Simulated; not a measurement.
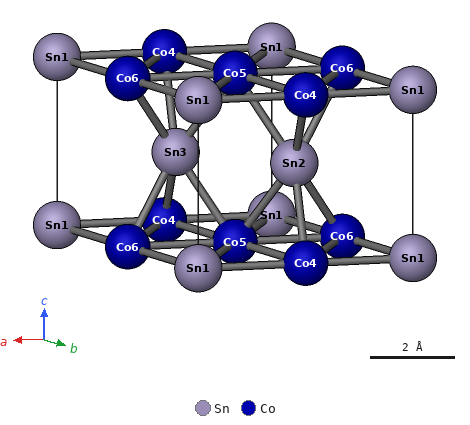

Fig. 1: The structure (ball-and-stick view of the cell of the calculation, seen at an oblique angle; atoms are numbered from 1 in the order of the input). An atom can appear more than once, as a periodic image. Near neighbours in the periodic cell (some may lie outside the picture): Sn has 6 Co at 2.58 to 2.62 Å; Co has 4 Co at 2.62 Å and 6 Sn at 2.58 to 2.62 Å.

**CoSn: a changed input and its effect**

System: CoSn (P6/mmm, 6 atoms in the cell).
Method of the first run: Kohn-Sham DFT of a periodic cell, PBE, built-in PAW, spin-polarised.

The structure derives from a Materials Project entry. Text and figures count atoms from 1; the logs count them from 0 in places.

**Input, the first run**
```yaml
crystal:
  lattice:
    - [5.2460399276, 0.0, 0.0]
    - [-2.6230199638, 4.5432038466, 0.0]
    - [0.0, 0.0, 4.1875903]
  atoms:
    - { symbol: Sn, position: [0.0, 0.0, 0.0] }
    - { symbol: Sn, position: [0.3333333333, 0.6666666667, 0.5] }
    - { symbol: Sn, position: [0.6666666667, 0.3333333333, 0.5] }
    - { symbol: Co, position: [0.5, 0.0, 0.0], spin: 2.0 }
    - { symbol: Co, position: [0.5, 0.5, 0.0], spin: 2.0 }
    - { symbol: Co, position: [0.0, 0.5, 0.0], spin: 2.0 }
hamiltonian:
  xc: pbe
  pseudopotentials: { kind: paw }
magnetization:
  spin_polarized: true
kpoints:
  mp_grid: { grid: [6, 6, 7] }
scf:
  occupations: { method: fermi_dirac, width: 0.05 }
output:
  forces: true
  stress: true
  eigenvalues: true
```

Launched with:
```bash
dft run input.yaml --threads 2 --pin off --max-ram 5632MiB --backend cpu --events-out ev --progress --plain --runs-dir out
```

Hardware: 2 threads of AMD EPYC (Zen 3), 192 GiB of memory available, shared host.

**Output, shortened to warnings, some set-up lines, iterations and results (the first run)**
```
WARN: the starting moments were not kept: the SCF closed with an absolute magnetisation of 4.8e-7 μB, where they sum to 6 μB in size (3 sites). That is at most 0.1 of that sum. Measured as dr2_m measures the in/out step, that magnetisation stands 3.8e-14 eV from none, at or under the dr2_threshold of 1.0e-7 eV: it is no larger than a step whose dr2_m would equal this threshold. The system may …
Basis set: ecut = 420 eV, 1939 PW (Γ), exchange–correlation on 72×72×60 points (8 copies of the dense FFT grid, shifted against one another)
Symmetry: 24 space group operations
k-points: 28 of 252
Initial density: superposition of atomic densities (chi_scale 0.1, normalization cell)
[...]
SCF iter   1: F=—  HF=-33447.800131 eV  |F-HF|=—  |Δ(HF+E_count)|=         —  Δρ=1.30e-1 (↑1.28e-1 ↓1.30e-1)  dr2=4.44e0  dr2_m=1.47e1  M=0.835 μB ∫|m|=1.286 μB  β_m=0.30  …
SCF iter   2: F=—  HF=-33449.329111 eV  |F-HF|=—  |Δ(HF+E_count)|=    1.53e0  Δρ=1.13e-1 (↑9.06e-2 ↓1.13e-1)  dr2=4.81e0  dr2_m=9.21e0  M=0.487 μB ∫|m|=0.878 μB  β_m=0.61  …
SCF iter   3: F=—  HF=-33452.463700 eV  |F-HF|=—  |Δ(HF+E_count)|=    3.13e0  Δρ=3.94e-2 (↑3.74e-2 ↓3.94e-2)  dr2=2.64e0  dr2_m=7.00e-3  M=0.001 μB ∫|m|=0.063 μB  β_m=0.53  …
SCF iter   4: F=—  HF=-33451.713376 eV  |F-HF|=—  |Δ(HF+E_count)|=   7.50e-1  Δρ=1.42e-2 (↑1.42e-2 ↓6.69e-3)  dr2=1.01e0  dr2_m=4.03e-2  M=-0.008 μB ∫|m|=0.026 μB  β_m=0.62  …
SCF iter   5: F=—  HF=-33451.609645 eV  |F-HF|=—  |Δ(HF+E_count)|=   1.04e-1  Δρ=1.19e-2 (↑1.19e-2 ↓4.42e-3)  dr2=2.17e-1  dr2_m=2.75e-2  M=0.013 μB ∫|m|=0.053 μB  β_m=0.81  …
[... 5 lines ...]
SCF iter  11: F=—  HF=-33451.584666 eV  |F-HF|=—  |Δ(HF+E_count)|=   4.66e-6  Δρ=2.69e-5 (↑2.69e-5 ↓1.60e-5)  dr2=1.96e-6  dr2_m=4.43e-8  M=-0.000 μB ∫|m|=0.000 μB  β_m=0.95  …
SCF iter  12: F=—  HF=-33451.584667 eV  |F-HF|=—  |Δ(HF+E_count)|=   4.38e-7  Δρ=5.57e-6 (↑5.57e-6 ↓3.94e-6)  dr2=9.31e-8  dr2_m=1.72e-9  M=-0.000 μB ∫|m|=0.000 μB  β_m=0.98  …
SCF iter  13: F=—  HF=-33451.584667 eV  |F-HF|=—  |Δ(HF+E_count)|=   5.05e-8  Δρ=3.62e-6 (↑3.34e-6 ↓3.62e-6)  dr2=4.18e-8  dr2_m=2.10e-11  M=-0.000 μB ∫|m|=0.000 μB  β_m=0.99 …
SCF iter  14: F=-33451.584667 eV  HF=-33451.584667 eV  |F-HF|=6.51e-9  |Δ(HF+E_count)|=  5.53e-10  Δρ=1.48e-6 (↑1.48e-6 ↓1.46e-6)  dr2=8.06e-9  dr2_m=4.40e-13  M=-0.000 μB …
SCF 1 converged in 14 iterations: F = -33451.584667 eV  dr2 = 8.06e-9
WARN: the starting moments were not kept: the SCF closed with an absolute magnetisation of 4.8e-7 μB, where they sum to 6 μB in size (3 sites). That is at most 0.1 of that sum. Measured as dr2_m measures the in/out step, that magnetisation stands 3.8e-14 eV from none, at or under the dr2_threshold …
SCF converged after 14 iterations
Magnetization: -0.0000 μB (46.5000 up, 46.5000 down)
Absolute magnetization: 0.0000 μB (∫|ρ↑−ρ↓|, with the PAW one-centre terms)
Spin contamination: 0.0000 ħ² per cell (⟨S²⟩ above its minimum at these occupations)
Per-site moments (μB) at R_I (Å): [(-2.073902447073229e-8, 1.0819957350711824), (-8.17148044614617e-9, 1.0659266089251704), (-8.171480516565223e-9, 1.0659266089251702), (-4.174166225159274e-8, 1.0659266089251704), (-4.174166274080795e-8, 1.0659266089251704), (-4.174166284378817e-8, …
Free energy (F): -33451.584667 eV
Harris-Foulkes:  -33451.584667 eV  (|F-HF|=6.51e-9)
Internal energy: -33451.566172 eV  (E = F + TS)
E sigma→0 (E₀):  -33451.575419 eV
Entropy (-TS):   -0.018495 eV (-3.082 meV/atom)
Fermi energy:    15.210655 eV
--- Per-component energies (eV) ---
  E_band       = -947.165707
  E_kinetic    = 1935.528894
  E_local      = -13282.780104  (includes V_loc(G=0)·N_el)
  E_nonlocal   = 1282.186567
[...]
```

For the second run the input was changed thus:
```diff
-    - { symbol: Co, position: [0.5, 0.0, 0.0], spin: 2.0 }
-    - { symbol: Co, position: [0.5, 0.5, 0.0], spin: 2.0 }
-    - { symbol: Co, position: [0.0, 0.5, 0.0], spin: 2.0 }
+    - { symbol: Co, position: [0.5, 0.0, 0.0] }
+    - { symbol: Co, position: [0.5, 0.5, 0.0] }
+    - { symbol: Co, position: [0.0, 0.5, 0.0] }
-magnetization:
-  spin_polarized: true
+  write_density: true
+  write_potential: true
+  elf: true
+  volumetric_format: npy
```

What does this change do to the results?

The energy is the same within 0.01 meV per atom. The SCF takes 8 iterations against 14. On the same kind of shared host the second run took about 0.43 times as long. The two runs start from different initial densities, which also moves the count.

**Output, shortened to warnings, some set-up lines, iterations and results (the second run)**
```
Basis set: ecut = 420 eV, 1939 PW (Γ), exchange–correlation on 72×72×60 points (8 copies of the dense FFT grid, shifted against one another)
Symmetry: 24 space group operations
k-points: 28 of 252
Initial density: superposition of atomic densities (neutral atoms: chi_scale 0, normalization atom), corrected by the library's trained network
[...]
SCF iter   1: F=—  HF=-33451.597156 eV  |F-HF|=—  |Δ(HF+E_count)|=         —  Δρ=1.01e-2  dr2=1.00e-1  ethr=1.77e-3  ⟨swp⟩=6.4  Hψ=6016  notcnv=0  defer=12
SCF iter   2: F=—  HF=-33451.634535 eV  |F-HF|=—  |Δ(HF+E_count)|=   3.74e-2  Δρ=2.60e-2  dr2=5.10e-1  ethr=1.08e-4  ⟨swp⟩=2.6  Hψ=2556  notcnv=0  defer=54
SCF iter   3: F=—  HF=-33451.588531 eV  |F-HF|=—  |Δ(HF+E_count)|=   4.60e-2  Δρ=7.09e-3  dr2=3.28e-2  ethr=1.08e-4  ⟨swp⟩=2.1  Hψ=2846  notcnv=0  defer=54
SCF iter   4: F=—  HF=-33451.584668 eV  |F-HF|=—  |Δ(HF+E_count)|=   3.86e-3  Δρ=6.27e-4  dr2=4.06e-4  ethr=3.53e-5  ⟨swp⟩=2.0  Hψ=2219  notcnv=0  defer=53
SCF iter   5: F=—  HF=-33451.584679 eV  |F-HF|=—  |Δ(HF+E_count)|=   1.16e-5  Δρ=1.09e-4  dr2=8.97e-6  ethr=4.37e-7  ⟨swp⟩=2.0  Hψ=1892  notcnv=0  defer=53
SCF iter   6: F=—  HF=-33451.584667 eV  |F-HF|=—  |Δ(HF+E_count)|=   1.27e-5  Δρ=5.05e-5  dr2=2.34e-6  ethr=9.64e-9  ⟨swp⟩=2.0  Hψ=2460  notcnv=0  defer=53
SCF iter   7: F=—  HF=-33451.584667 eV  |F-HF|=—  |Δ(HF+E_count)|=   3.07e-7  Δρ=2.80e-5  dr2=6.50e-7  ethr=2.51e-9  ⟨swp⟩=2.0  Hψ=2328  notcnv=0  defer=53
SCF iter   8: F=-33451.584667 eV  HF=-33451.584667 eV  |F-HF|=4.66e-10  |Δ(HF+E_count)|=   1.18e-8  Δρ=1.47e-6  dr2=1.61e-9  ethr=1.08e-10  ⟨swp⟩=12.2  Hψ=11385  notcnv=0
SCF 1 converged in 8 iterations: F = -33451.584667 eV  dr2 = 1.61e-9
SCF converged after 8 iterations
Free energy (F): -33451.584667 eV
Harris-Foulkes:  -33451.584667 eV  (|F-HF|=4.66e-10)
Internal energy: -33451.566171 eV  (E = F + TS)
E sigma→0 (E₀):  -33451.575419 eV
Entropy (-TS):   -0.018495 eV (-3.083 meV/atom)
Fermi energy:    15.210671 eV
--- Per-component energies (eV) ---
  E_band       = -947.165657
  E_kinetic    = 1935.528540
  E_local      = -13282.767550  (includes V_loc(G=0)·N_el)
  E_nonlocal   = 1282.183367
  E_hartree    = 6294.415163
  E_xc         = -1625.585230
  E_vxc        = -906.079205  (∫ρ·V_xc dr)
  E_paw        = -16973.904433  (= ΣΔE_a)
  E_vpaw       = -2564.860488  (= ΣTr[D̂ρ^β])
  E_aug_tail   = 0.000217  (compensation charges beyond the density's cutoff)
  E_ewald      = -11081.436245
  E_smearing   = -0.018495  (= −TS)
  E_closure    = 0.000000  (closes the sum)
  Σ components = -33451.584667   (vs F -33451.584667, Δ=0.00e0)
--- Forces (eV/Å), atoms counted from 1 ---
  atom   1  Sn     0.00000000     0.00000000     0.00000000
  atom   2  Sn     0.00000000    -0.00000000     0.00000000
  atom   3  Sn     0.00000000     0.00000000    -0.00000000
  atom   4  Co    -0.00000000     0.00000000     0.00000000
  atom   5  Co    -0.00000000     0.00000000     0.00000000
  atom   6  Co     0.00000000     0.00000000     0.00000000
  max |Σ_I F_I| component: 1.39e-17 eV/Å
--- Stress (GPa, compression-positive) ---
        3.953165      -0.000000      -0.000000
        0.000000       3.953165      -0.000000
       -0.000000      -0.000000       4.162797
  P = ⅓ Tr σ = 4.0230 GPa (40.230 kbar)
```

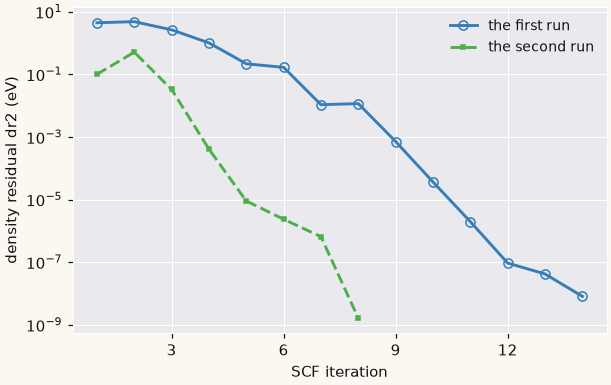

Fig. 2: Convergence of the two runs: density residual dr2 against the SCF iteration. The first run takes 14 iterations in all, and the second run takes 8.

**The two runs side by side**

```tsv
quantity	the first run	the second run
outcome	converged	converged
free energy per atom (eV)	−5575.2641	−5575.2641
energy per atom, smearing taken to zero (eV)	−5575.2626	−5575.2626
gap on the mesh (eV)	0.00	0.00
net moment of the cell (μB)	0.00	–
absolute moment of the cell (μB)	0.00	–
pressure (GPa)	4.02	4.02
largest force (eV/Å)	0.000	0.000
SCF iterations	14	8
irreducible k-points	28	28
plane waves at Γ	1939	1939
wall time (shared host)	14 s	6.2 s
```

For the first run: Warnings: some starting moments were not kept. For the second run: The run has no spin polarisation, so a magnetic state may lie lower.
